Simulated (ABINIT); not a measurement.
# Rb: heat capacity C_V against temperature, fitted and tested on a withheld row

The database entry behind the starting cell lists a temperature near 78 K, so it need not match the best structure at ambient conditions.

System: Rb, 1 Rb in the cell, space group Im-3m. Cell as run: a = 4.658, b = 4.658, c = 4.658 Å, angles 109.5, 109.5, 109.5°, 1 atoms. From the study “Rb (Im-3m): electron-phonon coupling”.

Method: DFT LDA, scalar-relativistic, plane waves, PseudoDojo norm-conserving pseudopotentials (ABINIT 10.8.3). Settings shared by all rows: cutoff 17 Ha, 8×8×8 k-mesh, nonlocal form Legendre, Gaussian occupations, smearing width 0.01 Ha, 4×4×4 q-mesh, DOS mesh 12×12×12. These meshes don't fix the electron-phonon coupling of Rb (Im-3m): λ on the q mesh runs from 0.18 to 0.29 with the way of summing, weak coupling throughout. The base run prints -1.0 GPa, mostly the error of a finite basis; the relaxation, with a smoothed and higher cutoff, had brought the cell to rest. These are harmonic frequencies at zero temperature: anharmonic shifts and linewidths and thermal expansion are left out.

Harmonic thermodynamic functions per atom, summed over the density of states scaled to three modes an atom; melting is ignored.

Computed values, one withheld:

```csv
temperature (K),heat capacity C_V (J/mol-atom/K)
0,0.00
50,22.95
100,24.42
200,?
300,24.88
400,24.91
500,24.92
600,24.93
700,24.93
800,24.94
900,24.94
1000,24.94
```

What heat capacity C_V should the row at temperature = 200 K hold? Fit a suitable law to the other rows.

**Law.** At high temperature the harmonic heat capacity approaches 3R as C_V = 3R (1 − Θ²/20T² + b/T⁴), a parabola in 1/T², with Θ the second-moment Debye temperature. Only rows above 0.85 × 3R are used. In symbols, C_V = c0 + c1 w + c2 w², w = 10⁴/T², with heat capacity C_V in J/mol-atom/K.

**Fit.** Least squares on 10 rows gives c0 = 24.9438, c1 = -0.53321 and c2 = 0.0086934.

```csv
temperature (K),w,computed,fit,computed − fit
50,4,22.95,22.950,0.000
100,1,24.42,24.419,0.001
300,0.11111,24.88,24.885,-0.005
400,0.0625,24.91,24.911,-0.001
500,0.04,24.92,24.922,-0.002
600,0.027778,24.93,24.929,0.001
700,0.020408,24.93,24.933,-0.003
800,0.015625,24.94,24.935,0.005
900,0.012346,24.94,24.937,0.003
1000,0.01,24.94,24.938,0.002
```

The intercept, 24.94, stands against 3R = 24.94 J/(mol K). From the linear term, Θ = √(−20 × 10⁴ c1 / c0) = 65.4 K.

**Prediction.** At temperature = 200 K, w = 0.25, so the law predicts 24.811 J/mol-atom/K. The computed value is 24.81 J/mol-atom/K, within one unit of its last digit of the prediction. The row lies between fitted rows, so this is an interpolation. The miss is of the size of the rounding of the printed values.

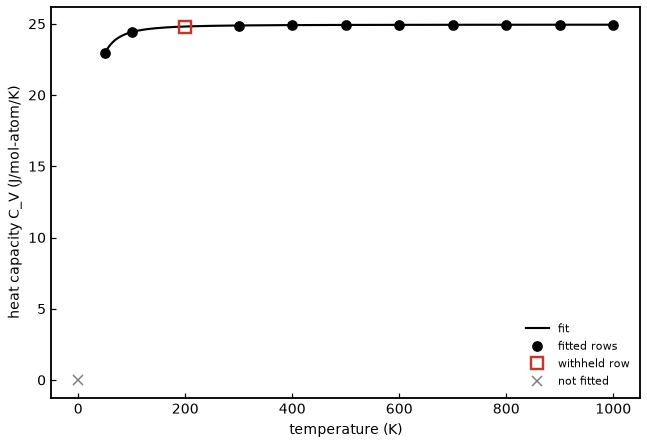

The rows, the fitted law and the withheld row.

Measured cost of this study's runs, whether or not they are used above (ABINIT, LDA, Rb, 1 atom, k-mesh 8×8×8, cutoff 17 Ha), on shared hosts:

| run | q-mesh | hardware | wall time |
| --- | --- | --- | --- |
| single point | – | 4 MPI ranks of Arm Neoverse V2 | 5.3 s |
| phonons by linear response | 4×4×4 | 4 MPI ranks of Arm Neoverse V2 | 8.7 min |
| phonon density of states | 4×4×4 | 1 thread of Arm Neoverse V2 | 0.51 s |

Each time is that of one step. Some steps read the files of earlier runs, which need not all be listed here.

[Host names and launcher messages were left out of these logs when they were recorded.]

[Logs are printed without paths, hosts, clocks, repeated set-up lines and the standing remarks that a program may print on its own settings, such as how far it seeks lower states.]

[Hosts, paths, dates, database ids (printed as entryN), source tags and the programs' standing remarks are cut or masked in the printed files.]
